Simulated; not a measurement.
# Which axis? Three views of Pb₇Cl₂F₁₂

Pb₇Cl₂F₁₂ in the hexagonal space group P6̄, with a = 10.034 Å and c = 3.866 Å. Cell and atoms were relaxed with LDA.

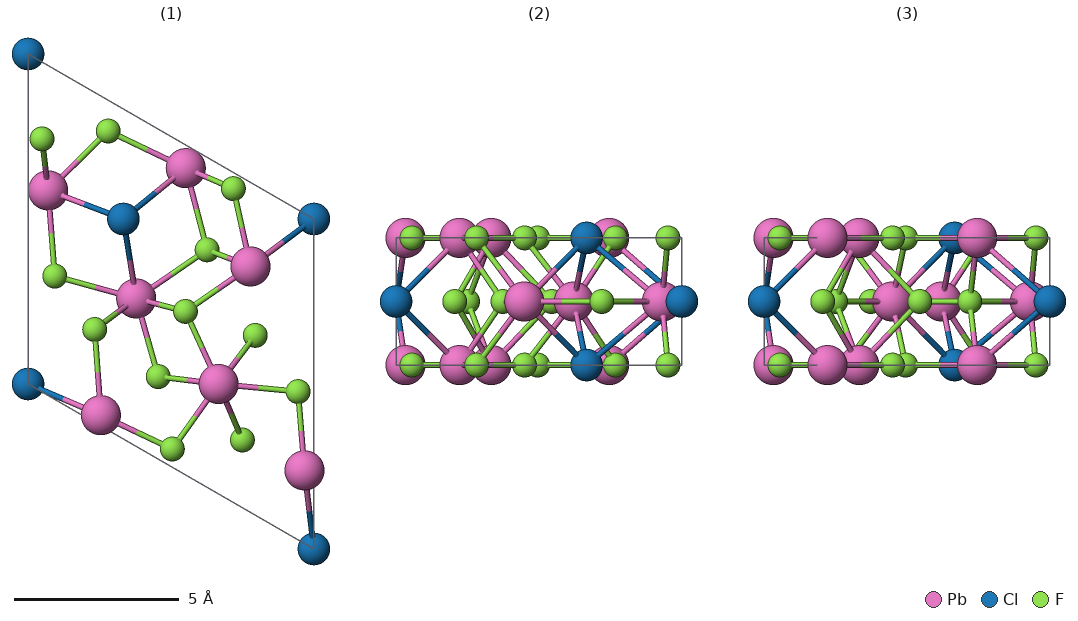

**Which panel looks down c?** Panel (1). Down c the outline of a hexagonal cell is a rhombus with angles of 60° and 120°, 10.03 Å on a side. The other two show rectangles of 8.69 by 3.87 Å, since a and b make an angle of 120° and so one of them is seen foreshortened.

Atoms that lie behind one another merge in such a view: the 35 balls drawn show at 33 places down a, 33 places down b and 24 places down c.

The run says nothing on whether this crystal structure is the stable one.

Run time: 2 min on 4 threads of Arm Neoverse V2, shared host (cell relaxation, LDA, Pb7Cl2F12, 21 atoms, k-mesh 3×3×7, cutoff 420 eV).
